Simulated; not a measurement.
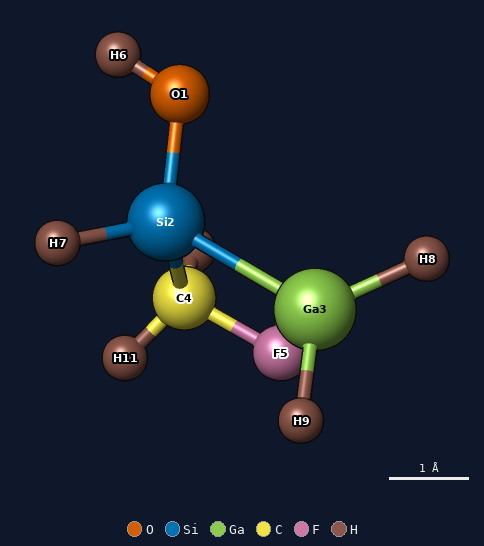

Figure 1. The structure (ball-and-stick view, seen at a tilt; atoms are numbered from 1 in the order of the input). Sticks mark near contacts.

## Single-point calculation of CH6FGaOSi

CH6FGaOSi, multiplicity 3, SMILES O[SiH]([GaH2])CF, computed with UKS LC-wPBE/def2-SVP.

The geometry comes from this level: PBE0-D4/def2-TZVP.

### The input
```yaml
crystal:
  periodic: [false, false, false]
  atoms:
    - {symbol: O, position_ang: [-2.091126, 0.536084, -0.225062]}
    - {symbol: Si, position_ang: [-0.470539, 0.721802, 0.061128]}
    - {symbol: Ga, position_ang: [0.970770, -0.061085, -1.702600]}
    - {symbol: C, position_ang: [0.224769, -0.623852, 1.232364]}
    - {symbol: F, position_ang: [1.054879, -1.436606, 0.400358]}
    - {symbol: H, position_ang: [-2.696779, 0.997751, 0.356261]}
    - {symbol: H, position_ang: [-0.253653, 2.048063, 0.715722]}
    - {symbol: H, position_ang: [0.458987, -1.093824, -2.767735]}
    - {symbol: H, position_ang: [2.458850, 0.442105, -1.764323]}
    - {symbol: H, position_ang: [-0.526368, -1.287609, 1.666647]}
    - {symbol: H, position_ang: [0.870209, -0.242821, 2.027231]}
basis:
  gaussian: {orbitals: def2-SVP}
magnetization: {spin_polarized: true, initial_magnetization: 2}
hamiltonian: {xc: {name: LC-wPBE}}
```

Run as:
```bash
dft run in.yaml --threads 4 --pin off --events-out ev --progress --plain --max-ram 10444MiB
```

### Log
```
Functional definition: LC-wPBE
  name "LC-wPBE"
  cite "Vydrov & Scuseria, J. Chem. Phys. 125, 234109 (2006) doi:10.1063/1.2409292"
  cite "Heyd & Scuseria, J. Chem. Phys. 120, 7274 (2004) doi:10.1063/1.1668634"
  cite "Ernzerhof & Perdew, J. Chem. Phys. 109, 3313 (1998) doi:10.1063/1.476928"
  cite "Perdew, Burke & Ernzerhof, Phys. Rev. Lett. 77, 3865 (1996) doi:10.1103/PhysRevLett.77.3865"
  parent pbe
  parameter omega = 0.4/bohr
  exchange = pbe_x_sr(omega) + exact_x_lr(omega)
  correlation = pbe_c
1348 factors; their error is unknown
431 factors; integrals over basis functions are off by at most 1.5e-5 eV
mean field evaluation 1: about -66118.6624 eV, gradient 3.7e1 eV
mean field evaluation 2: about -66118.4930 eV, gradient 4.1e1 eV
mean field evaluation 4: about -66124.0978 eV, gradient 2.0e0 eV
mean field evaluation 8: about -66124.1886 eV, gradient 3.1e-1 eV
mean field evaluation 16: about -66124.1160 eV, gradient 8.9e-3 eV
mean field evaluation 32: about -66124.0682 eV, gradient 1.9e0 eV
mean field -66124.11601562 eV, -2430.0164430382 hartree, gradient 4.2e-5 eV, S^2 2.005470; 4 other end points of the search recorded, 0 dependent functions left out
reference -66124.11601562 eV, -2430.0164430386 hartree; 38, 36 occupied and 84, 86 virtual orbitals, 1348 factors
Total energy: -66124.11601562 eV, -2430.0164430386 hartree
```

### Key numbers

```json
{"quantity": "outcome", "value": "converged"}
{"quantity": "total energy", "value": "−66124.1160 eV"}
{"quantity": "⟨S²⟩", "value": "2.005"}
{"quantity": "SCF solution under orbital rotations", "value": "stable"}
{"quantity": "hardware", "value": "4 threads of Arm Neoverse V2, 23 GiB of memory available, shared host"}
{"quantity": "wall time", "value": "4.3 s (CPU time 16 s)"}
{"quantity": "peak memory", "value": "0.31 GiB"}
```
